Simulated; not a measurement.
**Run report: W3Si6HF, single-point calculation**

W3Si6HF (slab, 11 atoms in the cell), computed with DFT, LDA, plane waves, PAW, no spin polarisation.

The structure derives from an entry of the Crystallography Open Database. Figures and captions count atoms from 1; the log counts them from 0 in places.

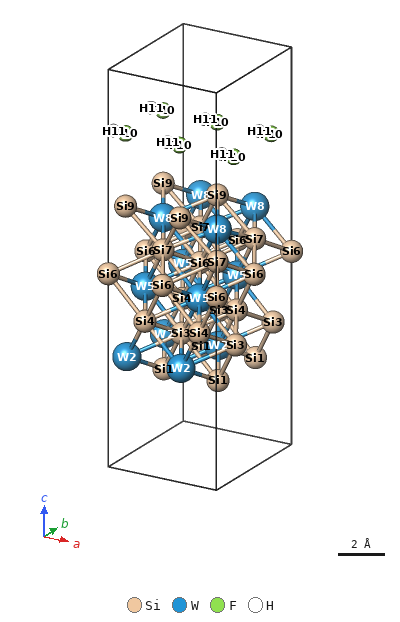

The input geometry (ball-and-stick view of the 2 × 2 repeat of the cell, with the vacuum cut short, seen slightly off an axis; atoms are numbered from 1 in the order of the input). An atom can appear more than once, as a periodic image.

Results in brief:

```json
{"quantity": "outcome", "value": "converged"}
{"quantity": "electrons treated", "value": "74"}
{"quantity": "free energy", "value": "−34850.3530 eV"}
{"quantity": "Fermi energy", "value": "2.018 eV"}
{"quantity": "gap on the k-point mesh", "value": "none (metallic)"}
{"quantity": "largest force (length of the vector)", "value": "0.955 eV/Å"}
{"quantity": "hardware", "value": "2 threads of Intel Xeon (Granite Rapids), 32 GiB of memory available, shared host"}
{"quantity": "wall time", "value": "18 s (CPU time 35 s)"}
{"quantity": "peak memory", "value": "0.86 GiB"}
```

Settings chosen away from the usual ones: hamiltonian.xc set to lda (from pbesol); basis.ecutwfc removed. Spin–orbit coupling is left out, which matters for W.

The input:
```yaml
crystal:
  lattice:
    - [3.2024995635, 0.0, 0.0]
    - [-1.6012497817, 4.2232001595, 0.0]
    - [0.0, 0.0, 27.4592506126]
  atoms:
    - { symbol: Si, position: [0.4301706655, 0.8603413311, 0.3095495984] }
    - { symbol: W, position: [0.1437589316, 0.2875178631, 0.3456484327] }
    - { symbol: Si, position: [0.8573471976, 0.7146943951, 0.381747267] }
    - { symbol: Si, position: [0.573929597, 0.1478591941, 0.417468726] }
    - { symbol: W, position: [0.2864565402, 0.5729825507, 0.4534853106] }
    - { symbol: Si, position: [0.0007137624, 0.0015979506, 0.4900860141] }
    - { symbol: Si, position: [0.7149246509, 0.42926299, 0.5271214484] }
    - { symbol: W, position: [0.4249731887, 0.8496602373, 0.5588773841] }
    - { symbol: Si, position: [0.1349197133, 0.2683286311, 0.5939448798] }
    - { symbol: F, position: [1.0657791725, 0.3635573925, 0.7089163919] }
    - { symbol: H, position: [0.8075623783, 0.4165266262, 0.706564012] }
kpoints:
  mp_grid: { grid: [10, 7, 1] }
hamiltonian:
  xc: lda
scf:
  occupations: { method: gaussian, width: 0.1 }
output:
  forces: true
  eigenvalues: true
efield:
  axis: 3
  dipole_correction: true
  ramp_width: 0.04
```

Launched with:
```bash
dft run input.yaml --threads 2 --pin off --max-ram 5120MiB --backend cpu --events-out ev --progress --plain --runs-dir out
```

The program's output:
```
Engine: dft, x86_64-unknown-linux-gnu
Pseudopotentials: kind: paw
Pseudopotential: Si, paw, valence charge 4, recommended cutoff 420 eV (normal), Si.paw
Pseudopotential: W, paw, valence charge 14, recommended cutoff 420 eV (normal), W.paw
Pseudopotential: F, paw, valence charge 7, recommended cutoff 420 eV (normal), F.paw
Pseudopotential: H, paw, valence charge 1, recommended cutoff 420 eV (normal), H.paw
Functional definition: SPW92
  exchange = slater_x
  correlation = pw_c
Crystal: 11 atoms, lattice volume = 371.381 Å³
Basis set: ecut = 420 eV, 7309 PW (Γ)
Bands: 48, of which v1, the nominal top of the filled ones, is band 37 counted from 1 (36 counted from 0)
Symmetry: 1 space group operations
Space group: P1 (ITA 1), of the structure as read, at distance tolerance 7.2e-5 Å
k-points: 36 of 70 (time reversal used)
Non-local potential: Si, projectors of the file, l = 0: 2, l = 1: 2, l = 2: 2
Non-local potential: W, projectors of the file, l = 0: 3, l = 1: 2, l = 2: 2, l = 3: 1
Non-local potential: F, projectors of the file, l = 0: 2, l = 1: 2, l = 2: 1
Non-local potential: H, projectors of the file, l = 0: 2, l = 1: 1
PAW form: soft (Blöchl's): semilocal exchange-correlation on the pseudo side does not see the compensation charge
PAW frozen core: Si, regenerated for the run's functional, and the local potential with it (the file was generated under x = pbe(κ = 0.804, μ = 0.2195149727645171), c = pbe(β = 0.06672455060314922))
PAW frozen core: W, regenerated for the run's functional, and the local potential with it (the file was generated under x = pbe(κ = 0.804, μ = 0.2195149727645171), c = pbe(β = 0.06672455060314922))
PAW frozen core: F, regenerated for the run's functional, and the local potential with it (the file was generated under x = pbe(κ = 0.804, μ = 0.2195149727645171), c = pbe(β = 0.06672455060314922))
PAW one-centre angular grid: Si, 110 points (default); XC on 64 Gauss nodes
PAW one-centre angular grid: W, 590 points (default); XC on 64 Gauss nodes
PAW one-centre angular grid: F, 110 points (default); XC on 64 Gauss nodes
PAW one-centre angular grid: H, 110 points (default); XC on 64 Gauss nodes
Initial density: superposition of atomic densities (neutral atoms: chi_scale 0, normalization atom), corrected by the library's trained network
Initial wavefunctions: pseudopotential atomic-orbital guess
Functional: x = slater, c = lda
SCF iter   1: F=—  HF=-34850.378484 eV  |F-HF|=—  |Δ(HF+E_count)|=         —  Δρ=4.91e-3  dr2=8.01e-2  ethr=1.77e-3  p=-0.042 e·Å  D=-2.06e-2 V/Å  ΔV_dip=0.57 eV  dr2_dipole=9.91e-4  V_vac-E_F(+/−)=5.69/5.12 eV  ⟨swp⟩=10.5  Hψ=10356  notcnv=0  defer=18
efield: sawtooth ramp at fractional position 0.9892 (placed from the atoms, in the widest stretch of the axis that holds none; the zero of the levels goes with the place), width 0.0400; the density the first Hamiltonian is built on has a dipole p = -0.042 e·Å; the dipole correction subtracts the counter field D = -2.06e-2 V/Å, which shifts the + side's vacuum level by +0.57 eV against the − side's; the planar-averaged density in the ramp window peaks in size at 1.1e-5 e/Å³
preconditioner: auto → LDOS  [metal: Δε(μ)=0.040 eV  Ē_g=7.285 eV  σ=0.100 eV  W_gap=0.22  n_scr=44 (ndim 8)  ℏωp=13.3 eV  f_vac=0.533  D(μ)=2.92/eV (n_scr^D=10)  β→1.0]
SCF iter   2: F=—  HF=-34850.362727 eV  |F-HF|=—  |Δ(HF+E_count)|=   1.58e-2  Δρ=2.60e-3  dr2=3.29e-2  ethr=1.08e-4  p=0.003 e·Å  D=1.32e-3 V/Å  ΔV_dip=-0.04 eV  dr2_dipole=1.09e-3  V_vac-E_F(+/−)=5.16/5.20 eV  ⟨swp⟩=3.1  Hψ=4454  notcnv=0  defer=112
SCF iter   3: F=—  HF=-34850.354335 eV  |F-HF|=—  |Δ(HF+E_count)|=   8.39e-3  Δρ=1.26e-3  dr2=5.35e-3  ethr=4.44e-5  p=-0.002 e·Å  D=-9.24e-4 V/Å  ΔV_dip=0.03 eV  dr2_dipole=3.46e-6  V_vac-E_F(+/−)=5.22/5.19 eV  ⟨swp⟩=2.9  Hψ=2901  notcnv=0  defer=91
SCF iter   4: F=—  HF=-34850.352872 eV  |F-HF|=—  |Δ(HF+E_count)|=   1.46e-3  Δρ=2.07e-4  dr2=1.86e-4  ethr=7.23e-6  p=-0.003 e·Å  D=-1.36e-3 V/Å  ΔV_dip=0.04 eV  dr2_dipole=3.64e-8  V_vac-E_F(+/−)=5.24/5.20 eV  ⟨swp⟩=3.1  Hψ=2719  notcnv=0  defer=70
SCF iter   5: F=—  HF=-34850.352840 eV  |F-HF|=—  |Δ(HF+E_count)|=   3.23e-5  Δρ=7.57e-5  dr2=1.58e-5  ethr=2.51e-7  p=-0.002 e·Å  D=-1.12e-3 V/Å  ΔV_dip=0.03 eV  dr2_dipole=2.10e-7  V_vac-E_F(+/−)=5.23/5.20 eV  ⟨swp⟩=3.1  Hψ=3566  notcnv=0  defer=70
SCF iter   6: F=—  HF=-34850.352996 eV  |F-HF|=—  |Δ(HF+E_count)|=   1.56e-4  Δρ=1.96e-5  dr2=1.92e-6  ethr=2.13e-8  p=-0.002 e·Å  D=-1.10e-3 V/Å  ΔV_dip=0.03 eV  dr2_dipole=5.41e-8  V_vac-E_F(+/−)=5.24/5.21 eV  ⟨swp⟩=2.9  Hψ=2946  notcnv=0  defer=70
SCF iter   7: F=—  HF=-34850.352997 eV  |F-HF|=—  |Δ(HF+E_count)|=   1.57e-6  Δρ=6.98e-6  dr2=2.90e-7  ethr=2.59e-9  p=-0.002 e·Å  D=-1.09e-3 V/Å  ΔV_dip=0.03 eV  dr2_dipole=1.19e-9  V_vac-E_F(+/−)=5.24/5.21 eV  ⟨swp⟩=2.3  Hψ=2496  notcnv=0  defer=70
SCF iter   8: F=-34850.352997 eV  HF=-34850.352997 eV  |F-HF|=9.68e-9  |Δ(HF+E_count)|=   6.46e-8  Δρ=1.91e-6  dr2=2.03e-8  ethr=1.35e-10  p=-0.002 e·Å  D=-1.09e-3 V/Å  ΔV_dip=0.03 eV  dr2_dipole=4.28e-10  V_vac-E_F(+/−)=5.24/5.21 eV  ⟨swp⟩=18.0  Hψ=9834  notcnv=0
SCF 1 converged in 8 iterations: F = -34850.352997 eV  dr2 = 2.03e-8
  greatest PAW one-centre occupation: 1.000 electrons in one spin orbital (limit 2), on the W atom at site 1 (counted from 0), in its partial waves of l = 0
```

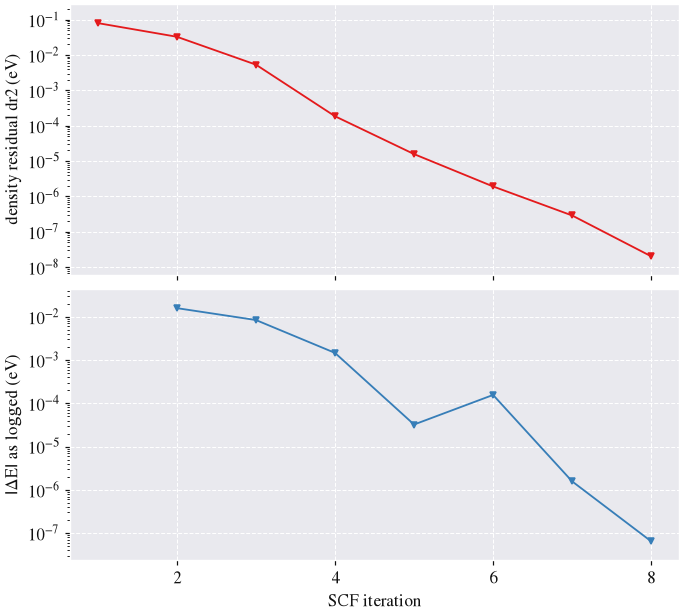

Convergence of the self-consistent field: density residual dr2 and size of the energy change against the SCF iteration. The residual falls at every step.

```
SCF converged after 8 iterations
Free energy (F): -34850.352997 eV
Harris-Foulkes:  -34850.352997 eV  (|F-HF|=9.68e-9)
Internal energy: -34850.338041 eV  (E = F + TS)
E sigma→0 (E₀):  -34850.345519 eV
Entropy (-TS):   -0.014957 eV (-1.360 meV/atom)
Fermi energy:    2.017515 eV
Dipole field:    D = -0.001068 V/Å  (p = -0.002193 e·Å, saw-weighted, corrected)
Work function:   Φ+ = 5.2361 eV   Φ− = 5.2068 eV
Levels:          The Fermi level and band energies are counted from a zero that moves with the ramp; work functions are not
--- Per-component energies (eV) ---
  E_band       = -1235.562375
  E_kinetic    = 1827.453205
  E_local      = -64822.068143  (includes V_loc(G=0)·N_el)
  E_nonlocal   = 255.280510
  E_hartree    = 31549.261881
  E_xc         = -1215.513514
  E_vxc        = -1118.294790  (∫ρ·V_xc dr)
  E_paw        = -28033.787751  (= ΣΔE_a)
  E_vpaw       = -476.399599  (= ΣTr[D̂ρ^β])
  E_aug_tail   = 0.000718  (compensation charges beyond the density's cutoff)
  E_efield     = 0.000001  (sawtooth field / dipole correction)
  E_vefield    = -0.062264  (∫n·V_field dr)
  E_ewald      = 25587.566357
  E_core_change = 1.468695  (= ΣΔE_core)
  E_smearing   = -0.014957  (= −TS)
  E_closure    = 0.000000  (closes the sum)
  Σ components = -34850.352997   (vs F -34850.352997, Δ=0.00e0)
--- Forces (eV/Å), atoms counted from 1 ---
  atom   1  Si    -0.00826825     0.21634359     0.73702091
  atom   2  W      0.00705772     0.02764800     0.95416704
  atom   3  Si    -0.00708056    -0.14952353    -0.89935979
  atom   4  Si     0.00688915    -0.08722145    -0.48509785
  atom   5  W      0.00004183    -0.00200896     0.00037780
  atom   6  Si     0.00098476    -0.07100087     0.03849340
  atom   7  Si    -0.00006781     0.07796669     0.03169305
  atom   8  W     -0.00198791     0.03916519    -0.19402507
  atom   9  Si    -0.00161836    -0.04510895    -0.10960424
  atom  10  F      0.16114706    -0.02996184    -0.05400764
  atom  11  H     -0.15710262     0.02368462    -0.01837426
  max |Σ_I F_I| component: 1.28e-3 eV/Å
--- Band table (eV; the first three rows and the last of 36) ---
  k-point 0: bands = ["-71.4149", "-71.3723", "-71.3012", "-35.8264", "-35.7128", "-35.6919", "-35.6612", "-35.6284", "-35.5885", "-35.5692", "-35.5000", "-35.4744", "-23.1487", "-11.0529", "-9.7767", "-7.9379", "-6.4213", "-5.7066", "-4.4018", "-3.5467", "-3.2282", "-3.1551", "-3.1276", "-2.3935", "-1.9833", "-0.8167", "-0.5985", "-0.4928", "-0.1936", "-0.0835", "-0.0667", "0.0348", "0.5740", "1.0281", "1.2009", "1.8913", "1.9798", "3.0812", "3.8014", "4.5777", "4.7134", "5.2440", "5.3361", "5.6517", "6.3253", "6.3269", "6.4296", "6.9161"]
  k-point 1: bands = ["-71.4149", "-71.3723", "-71.3011", "-35.8264", "-35.7129", "-35.6934", "-35.6613", "-35.6288", "-35.5903", "-35.5706", "-35.5001", "-35.4745", "-23.1482", "-10.8594", "-9.5999", "-7.7672", "-6.4232", "-5.7249", "-5.1500", "-4.2043", "-3.4131", "-3.1774", "-2.9879", "-2.2248", "-1.1799", "-1.1099", "-0.7125", "-0.2433", "-0.0395", "0.0313", "0.0647", "0.0993", "0.7309", "0.8718", "1.0427", "1.6886", "2.2429", "3.0757", "3.7252", "4.3046", "4.7395", "4.9377", "5.2497", "5.7234", "5.7904", "5.8760", "6.1645", "6.5393"]
  k-point 2: bands = ["-71.4148", "-71.3722", "-71.3011", "-35.8265", "-35.7130", "-35.6970", "-35.6616", "-35.6298", "-35.5944", "-35.5735", "-35.5003", "-35.4748", "-23.1470", "-10.3003", "-9.1103", "-7.4004", "-6.5406", "-6.4272", "-5.5554", "-5.2566", "-3.4497", "-3.2266", "-3.1127", "-2.3868", "-1.2857", "-1.0916", "-0.2382", "0.0317", "0.0756", "0.1568", "0.2760", "0.4816", "0.7276", "0.9789", "1.1583", "1.7427", "2.3816", "3.1118", "3.1749", "3.7059", "4.4587", "4.7369", "4.7468", "5.0470", "5.6295", "5.6986", "5.8633", "6.3632"]
  k-point 35: bands = ["-71.4070", "-71.3647", "-71.2934", "-35.8797", "-35.7977", "-35.7056", "-35.6909", "-35.6877", "-35.6714", "-35.6081", "-35.5694", "-35.5487", "-23.0369", "-7.3830", "-7.3665", "-7.0461", "-6.8577", "-6.1097", "-5.2541", "-4.0196", "-3.5884", "-3.1863", "-3.1113", "-2.9944", "-2.8161", "-2.3681", "-1.7186", "-1.2314", "-0.8910", "-0.4044", "-0.2650", "-0.1059", "0.2182", "0.9391", "1.1991", "1.4299", "1.9056", "2.1113", "3.6134", "3.7230", "4.3158", "5.1435", "5.2395", "5.4038", "5.6242", "5.8251", "6.3184", "6.5489"]
```

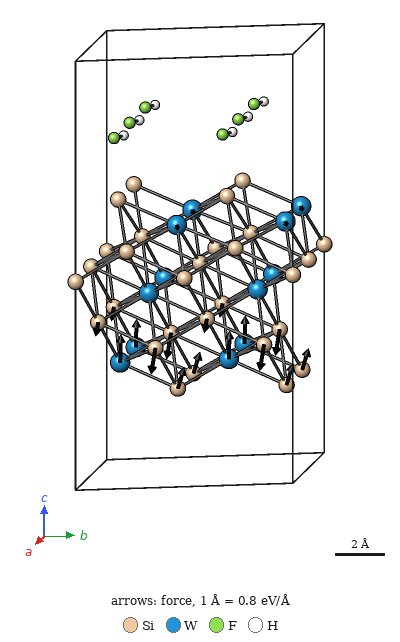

Forces on the atoms as black arrows (ball-and-stick view of the 2 × 2 repeat of the cell, with the vacuum cut short, seen slightly off an axis); the smallest are left out. The largest act on W2 (0.95 eV/Å); Si3 (0.91 eV/Å); Si1 (0.77 eV/Å); Si4 (0.49 eV/Å). Atoms are counted from 1 in the order of the input and aren't labelled in the picture. The geometry is not a stationary point of this energy.

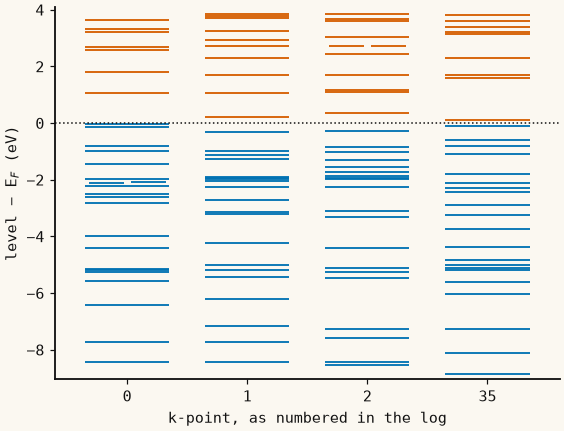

Kohn–Sham levels near the Fermi level (dotted) at the few k-points that the log prints; levels within 0.02 eV of each other stand side by side. The system is metallic on the full mesh.
